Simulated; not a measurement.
# How many bands does the GW gap of SrZrS3 (Pnma) need?, part 2 of 2

Wanted: a G0W0 gap for SrZrS3 (Pnma) that is converged in bands and cutoff, or an estimate of the limit.

G0W0 on LDA, plane waves, PAW. Known limits of the many-body steps: not at the basis limit; no spin-orbit coupling; coarse k mesh.

So far. Step 4 (1349 empty bands, screening to 120 eV): Against the run with 2×4×2 mesh, 627 empty bands, screening to 72 eV, the gap moves by +0.11 eV. Step 5 (Changing the frequency model: 2×4×2 mesh, 627 empty …): Against the run with 2×4×2 mesh, 627 empty bands, screening to 72 eV, the gap moves by +0.002 eV.

**6. Changing the files: 2×4×2 mesh, 627 empty bands, screening to 72 eV, hard PAW files**

Other atomic data (hard PAW) test the pseudisation: the cutoff goes from 420 to 510 eV, with the same valence electrons.

The input, input.yaml:

```yaml
crystal:
  lattice:
    - [8.504, 0.0, 0.0]
    - [0.0, 3.82, 0.0]
    - [0.0, 0.0, 13.917]
  atoms:
    - { symbol: Sr, position: [0.0639569383, 0.25, 0.1809669861] }
    - { symbol: Sr, position: [0.9360430617, 0.75, 0.8190330139] }
    - { symbol: Sr, position: [0.5639569383, 0.25, 0.3190330139] }
    - { symbol: Sr, position: [0.4360430617, 0.75, 0.6809669861] }
    - { symbol: Zr, position: [0.6733195468, 0.75, 0.0554089213] }
    - { symbol: Zr, position: [0.1733195468, 0.75, 0.4445910787] }
    - { symbol: Zr, position: [0.8266804532, 0.25, 0.5554089213] }
    - { symbol: Zr, position: [0.3266804532, 0.25, 0.9445910787] }
    - { symbol: S, position: [0.6626736242, 0.75, 0.4842720432] }
    - { symbol: S, position: [0.2073510717, 0.25, 0.7845789962] }
    - { symbol: S, position: [0.4866046753, 0.25, 0.1053468256] }
    - { symbol: S, position: [0.9866046753, 0.25, 0.3946531744] }
    - { symbol: S, position: [0.3373263758, 0.25, 0.5157279568] }
    - { symbol: S, position: [0.0133953247, 0.75, 0.6053468256] }
    - { symbol: S, position: [0.1626736242, 0.75, 0.0157279568] }
    - { symbol: S, position: [0.7073510717, 0.25, 0.7154210038] }
    - { symbol: S, position: [0.2926489283, 0.75, 0.2845789962] }
    - { symbol: S, position: [0.7926489283, 0.75, 0.2154210038] }
    - { symbol: S, position: [0.8373263758, 0.25, 0.9842720432] }
    - { symbol: S, position: [0.5133953247, 0.75, 0.8946531744] }
kpoints:
  mp_grid: { grid: [2, 4, 2] }
hamiltonian:
  xc: lda
  pseudopotentials: { kind: paw, source: dft }
scf:
  occupations: { method: fixed }
gw:
  n_empty_bands: 627
  ecut_chi: 72
  qp_bands: [v2, c2]
  qp_kpoints: band_edges
  screening: { model: contour_deformation }
```

Command:

```bash
> dft run input.yaml --threads 32 --pin off --max-ram 129024MiB --backend cuda --events-out ev --progress --plain --runs-dir out --devices 1 --max-vram 157GiB  # rebuilt from the run's record
```

Numbers of over 12 decimals in the logs are rounded to 6 here.

Log:

```text
GPUs: using 1 of 1 available (devices: 1).
[...]
GPU FFT provider: cuFFT
GPU libraries: cuBLAS 13.8.1, cuFFT 12.4.0, cuSOLVER 12.3.2
[...]
Crystal: 20 atoms, lattice volume = 452.098 Å³
Basis set: ecut = 510 eV, 11763 PW (Γ)
Bands: 100, of which v1, the nominal top of the filled ones, is band 80 counted from 1 (79 counted from 0)
Symmetry: 8 space group operations
[...]
k-points: 12 of 16
[...]
1    82      8.4633    -9.0710    -4.1227   -13.9645  0.7594     9.2475     9.2341  root
[...]
8    79      7.2196   -17.8802     2.1611   -15.5686  0.7406     7.0686     7.0691  root
     8    80      7.2196   -17.8802     2.1611   -15.5686  0.7406     7.0686     7.0691  root
     8    81      9.3972   -10.0177    -4.5004   -15.3916  0.7487    10.2906    10.2706  root
     8    82      9.3972   -10.0177    -4.5004   -15.3916  0.7487    10.2906    10.2706  root
[key lines of the parts left out:]
SCF converged after 10 iterations
Free energy (F): -40563.179062 eV
Fermi energy:    7.943315 eV
```

Run time: 23 s. Hardware: 1 × NVIDIA GB200 with 32 threads of Arm Neoverse V2, shared host; peak memory 4.3 GiB; 72 s of CPU time.

This step gave:

```
bands summed                                 : 707
RPA ε∞ on this mesh (eigenvalues)            : 7.167, 7.460, 10.56
plane waves in the screening matrix          : 641
G0W0 gap on the mesh                         : 1.220 eV
k of the valence top                         : 0, 0, 0
k of the conduction bottom                   : 0, 0, 0
starting gap on the mesh                     : 0.3742 eV
least direct G0W0 gap on the computed points : 1.220 eV
```

Against the run with 2×4×2 mesh, 627 empty bands, screening to 72 eV, the gap moves by −0.001 eV.

**7. Side by side**

Times are wall times on 1 × NVIDIA GB200 with 32 threads of Arm Neoverse V2, shared host, good to a factor of about two.

```
 mesh        files            frequency  bands summed  cutoff (eV)  start (eV)  G0W0 (eV)   time  host memory (GiB)
2×4×2  default PAW  contour deformation           301           36       0.373      1.178  8.2 s                2.1
2×4×2  default PAW  contour deformation           707           72       0.373      1.222   18 s                3.8
2×4×2  default PAW  contour deformation          1429          120       0.373      1.332   51 s                7.6
2×4×2  default PAW         plasmon pole           707           72       0.373      1.224   16 s                3.7
2×4×2     hard PAW  contour deformation           707           72       0.374      1.220   23 s                4.3
```

The parts of the quasiparticle energy at the two band edges (eV; QP = start + Σx + Σc − Vxc):

```csv
run,edge,start,Σx,Σc,Vxc,Z,QP
301 bands,valence top,7.93,-18.03,2.34,-16.02,0.76,8.26
301 bands,conduction bottom,8.30,-8.65,-3.71,-13.50,0.77,9.44
707 bands,valence top,7.93,-18.03,1.92,-16.02,0.74,7.85
707 bands,conduction bottom,8.30,-8.65,-4.09,-13.50,0.76,9.07
1429 bands,valence top,7.93,-18.03,1.65,-16.02,0.74,7.57
1429 bands,conduction bottom,8.30,-8.65,-4.25,-13.50,0.76,8.90
```

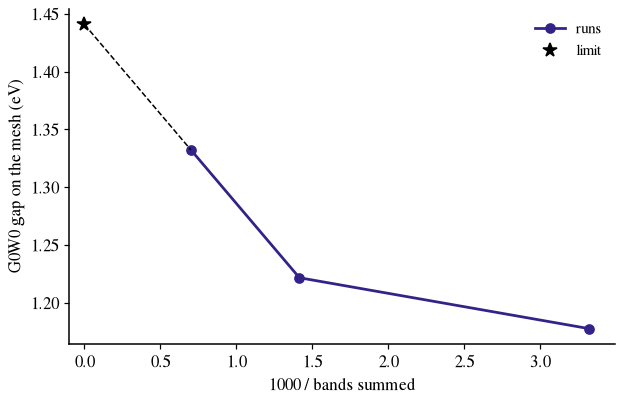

The gap against one over the number of bands; the dashed line carries the two highest rungs to the limit.

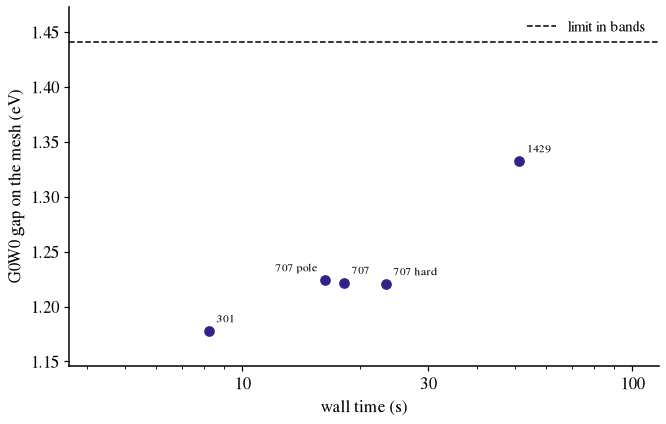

Result against wall time.

**8. Summary of results**

* 301 bands, 36 eV: 1.178 eV
* 707 bands, 72 eV: 1.222 eV
* 1429 bands, 120 eV: 1.332 eV
* estimated limit in bands and cutoff: 1.44 eV
* mesh and start: 2×4×2, LDA

**Reading.** A line in one over the bands through the two highest rungs gives 1.44 eV, +0.11 eV from the top rung; the pair below gives 1.25 eV, so the estimate is still climbing. The rungs stand 0.26 eV (301 bands), 0.22 eV (707 bands) and 0.11 eV (1429 bands) from it. From 301 to 1429 bands the gap moves by +0.15 eV while the time grows 6.2-fold. Σc changes by −0.69 eV at the valence top and −0.54 eV at the conduction bottom, so the levels themselves move more than the gap between them. The plasmon-pole model gives +0.002 eV against contour deformation, 0 % of the correction. Hard PAW files move the gap by −0.001 eV at equal bands and cutoff, +0.001 eV of it in the start. The 2×4×2 mesh is coarse for this cell (its supercell is 15 Å along the shortest edge). The RPA ε∞ on it, from the LDA start, is 7.16, 7.45 and 10.56; such meshes misread the long-range screening, most where the gap is narrow. The many-body steps are scalar-relativistic: spin-orbit coupling is not in them.

[Paths, hosts, dates, memory and timing lines, banners, echoed tables and standing remarks are left out of the program output.]

[Logs are printed without paths, hosts, clocks, repeated set-up lines and the standing remarks that a program may print on its own settings, such as how far it seeks lower states.]

[Runs of the session that timed out or met a known fault of the program may be left out.]

[Cells called generated may have been cut or substituted from an entry of the Crystallography Open Database or the Materials Project.]

[Hosts, paths, dates, database ids (printed as entryN), source tags and the programs' standing remarks are cut or masked in the printed files.]
